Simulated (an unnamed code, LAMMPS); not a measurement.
# An extra electron or hole in glassy 58ZnO-42GeO2 (mol %) (104 atoms): runs compared

Aim: add and remove one electron in glassy 58ZnO-42GeO2 (mol %) (104 atoms), with atoms held and relaxed, and read trapping energy and localisation.

Computed with the unnamed code: Kohn-Sham DFT, LDA, PAW (set soft_2), plane waves.

### Step 1. The cell as built

The cell holds 104 atoms: 25 Zn, 18 Ge and 61 O. Cell: a = 11.290 Å, b = 11.290 Å, c = 11.290 Å, α = 90.0°, β = 90.0°, γ = 90.0°. 104 atoms (25 Zn, 18 Ge, 61 O) placed at random at 4.35 g/cm³, melted at 4000 K for 10 ps at fixed volume with the Morse and Coulomb pair potential with partial charges (Pedone, Malavasi, Menziani, Cormack and Segre, J. Phys. Chem. B 110, 11780 (2006)). Quenched from 4000 K to 300 K at 200 K/ps and fixed volume, held 10 ps at zero pressure.

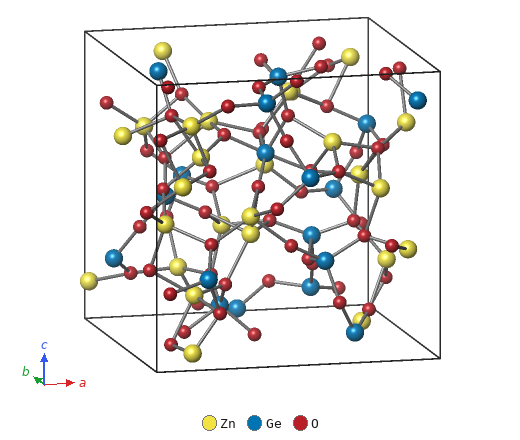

The cell as built. Bonds to atoms that aren't drawn are left out. Some periodic images of atoms are drawn too.

Limits known from the start: The quench rate of 200 K/ps is orders of magnitude faster than experiment, which tends to freeze in extra defects. The network of bonds at the start is that of the classical potential that made the cell, and needn't be the one that DFT or experiment would give. The Brillouin zone is sampled at Γ only, in a cell whose shortest periodic width is 11 Å.

### Step 2. The reference run

The reference is a single point at the end of the relaxation.

The charged cells start from the geometry of this run, on a uniform background, with spin and a narrow Fermi–Dirac smearing.

Its input, with most atom lines left out:

```yaml
crystal:
  lattice:
    - [11.28964, 0.0, 0.0]
    - [0.0, 11.28964, 0.0]
    - [0.0, 0.0, 11.28964]
  atoms:
    - { symbol: Zn, position: [0.28835, 0.80765, 0.12794] }
    - { symbol: Zn, position: [0.86441, 0.56138, 0.04364] }
    - { symbol: Zn, position: [0.26956, 0.41565, 0.67593] }
    - { symbol: Zn, position: [0.29675, 0.9449, 0.87527] }
    - { symbol: Zn, position: [0.96365, 0.48974, 0.75202] }
    - { symbol: Zn, position: [0.39432, 0.2543, 0.50122] }
    - { symbol: Zn, position: [0.71684, 0.94651, 0.77912] }
    [... atom lines 8 to 104 left out ...]
kpoints:
  mp_grid: { grid: [1, 1, 1] }
hamiltonian:
  xc: lda
scf:
  occupations: { method: fixed }
output:
  forces: true
  stress: true
  populations: true
  dos:
    method: { smearing: { sigma: 0.15 } }
    de: 0.1
    projected: { site_lists: { Ge: [Ge], O: [O], Zn: [Zn] } }
  eigenvalues: true
  write_density: true
  write_potential: true
  volumetric_format: npy
```

- free energy per atom: -1835.6254 eV/atom
- r.m.s. force component: 0.00846 eV/Å
- pressure: -3.287 GPa

Filled and empty levels are parted by 1.06 eV (at Γ alone); a local or semilocal functional tends to put such gaps too low. In a disordered cell it changes from sample to sample, and tail or defect levels can set it.

### Step 3. The runs

Each row is one run, on 4 threads of Intel Xeon Platinum 8375C at 2.90GHz (Ice Lake), shared host. The free energy is the program's total, comparable only between runs with the same functional, potentials and atoms; between charge states it hangs on the program's zero of potential.

| run | atoms | outcome | ionic steps, all passes | free energy (eV) | time | host memory (GiB) |
| --- | --- | --- | --- | --- | --- | --- |
| Single point at the start | 104 | converged | - | -190895.772 | 16 s | 2.2 |
| Relaxation | 104 | converged | 25 | -190905.045 | 4.6 min | 2.2 |
| Single point at the relaxed geometry | 104 | converged | - | -190905.045 | 24 s | 2.3 |
| An extra electron, atoms held | 104 | converged | - | -190898.943 | 67 s | 3.9 |
| An extra electron, atoms relaxed | 104 | converged | 3 | -190898.955 | 93 s | 3.9 |
| An extra electron, levels at the relaxed geometry | 104 | converged | - | -190898.955 | 72 s | 3.9 |
| Neutral at the geometry of the electron | 104 | converged | - | -190905.036 | 23 s | 2.3 |
| An extra hole, atoms held | 104 | converged | - | -190909.776 | 76 s | 3.9 |
| An extra hole, atoms relaxed | 104 | converged | 7 | -190909.958 | 3.6 min | 3.9 |
| An extra hole, levels at the relaxed geometry | 104 | converged | - | -190909.958 | 68 s | 3.9 |
| Neutral at the geometry of the hole | 104 | converged | - | -190904.827 | 24 s | 2.3 |

In some runs the program notes that starting moments were not kept.

The surroundings of O102, which holds the most spin of the extra hole after relaxation, nearest first, numbered as they follow in the input and with coordinates relative to it.

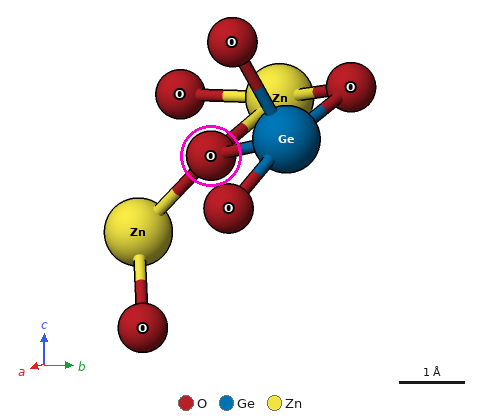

The atoms of the table, within 2.9 Å (arrows a, b, c point along x, y, z); some may hide others; the central atom is ringed.

| atom | x | y | z | distance (Å) | Löwdin charge (e) | moment (μB) |
| --- | --- | --- | --- | --- | --- | --- |
| O102 | 0.00 | 0.00 | 0.00 | 0.00 | -0.91 | 0.18 |
| Ge28 | 0.92 | 1.59 | 0.43 | 1.89 | 1.36 | 0.00 |
| Zn6 | -0.39 | -1.35 | -1.29 | 1.91 | 1.49 | 0.01 |
| Zn3 | -1.77 | 0.46 | 0.72 | 1.96 | 1.56 | 0.10 |
| O71 | -0.69 | 2.05 | 1.08 | 2.41 | -0.89 | 0.14 |
| O53 | 2.38 | 1.19 | -0.49 | 2.70 | -0.93 | 0.03 |
| O103 | -2.38 | -1.40 | 0.62 | 2.83 | -1.16 | 0.07 |
| O57 | 1.76 | 1.02 | 2.02 | 2.86 | -0.80 | 0.00 |
| O90 | 0.88 | -0.79 | -2.61 | 2.87 | -0.96 | 0.01 |

### Step 4. Energies and spread of the extra charge

Energies are differences within one cell and functional; the shift is the gain plus the neutral cell's energy at the new geometry, that is how much cheaper the vertical process becomes there. The spread is the participation number of the site moments (1/Σw², over the spin inside atomic spheres), with the atom that holds the largest share and the spin that the spheres hold in all.

| carrier | charged less neutral, atoms held (eV) | gain on relaxing (eV) | neutral cell at that geometry, less the reference (eV) | shift of the vertical energy (eV) | spread, atoms held | spread, relaxed |
| --- | --- | --- | --- | --- | --- | --- |
| electron | 6.102 | 0.012 | 0.009 | 0.021 | - | - |
| hole | -4.731 | 0.182 | 0.218 | 0.400 | 15; O102 14 % of 0.92 μB | 10; O102 20 % of 0.92 μB |

### Step 5. Findings

The extra electron gains 0.012 eV as the atoms relax: so small a gain shows no trapping at this level. The cell with the electron keeps a moment of only 0.00 μB where one unpaired electron should give 1 μB: the carrier is shared between both spins, which can hide trapping. The extra hole gains 0.18 eV as the atoms relax, and its spin goes from about 15 to 10 atoms: a partial localisation as the atoms move, with the largest share on O102. Adding the two vertical energies gives 1.37 eV, against a gap of 1.06 eV in the neutral cell. The zero of the potential cancels in this sum; the excess isn't taken apart here: charging of a small cell, filling of bands on a coarse mesh and the attraction to the background can all enter.

Caveats: Single energies of charged cells hang on the program's zero of potential. In the spin-polarised runs the search for a state of lower energy was switched off. No distortion was seeded, so a trapped state behind a barrier can't be found. Local and local or semilocal functionals favour spread-out charges, so trapping can be missed. The pressure of -3.3 GPa says that the cell would shrink at this level of theory. Charged cells carry a uniform background, with no correction for images.

The DFT runs together took 16 min of wall time.

[Logs are printed without paths, hosts, clocks, repeated set-up lines and the standing remarks that a program may print on its own settings, such as how far it seeks lower states.]

[Hosts, paths, dates, database ids (printed as entryN), source tags and the programs' standing remarks are cut or masked in the printed files.]
